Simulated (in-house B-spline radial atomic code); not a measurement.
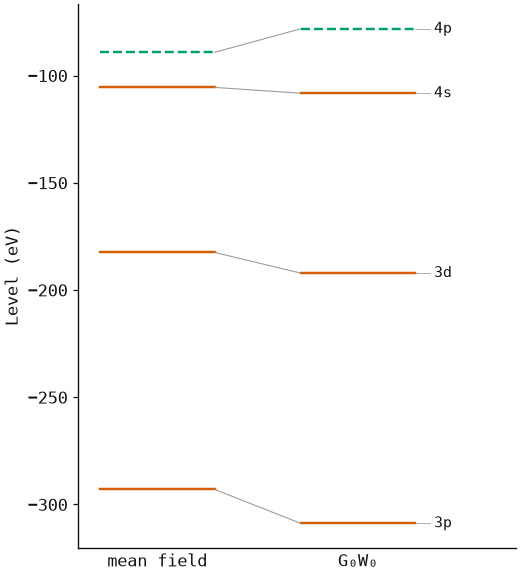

Mean-field and G₀W₀ levels (solid occupied, dashed empty) of an atom or ion with the configuration [Ar] 3d¹⁰ 4s². All-electron spherical atom, non-relativistic, exchange-only KLI start, no spin-orbit coupling, Breit or QED terms; computed with a B-spline radial code. The quasi-particle equation is solved at full frequency; levels of low quasi-particle weight Z are left out.

Question: Which atom or ion is it?

Answer: Kr VII (Kr⁶⁺). G₀W₀ moves the highest occupied level, 4s, from −105.55 to −108.26 eV (renormalisation factor Z = 0.96). The empty level 4p goes from −89.20 to −78.24 eV.

Run time: the calculation behind this took 10 s of wall time on one thread of Arm Neoverse N1. The host was shared, so the time is rough.
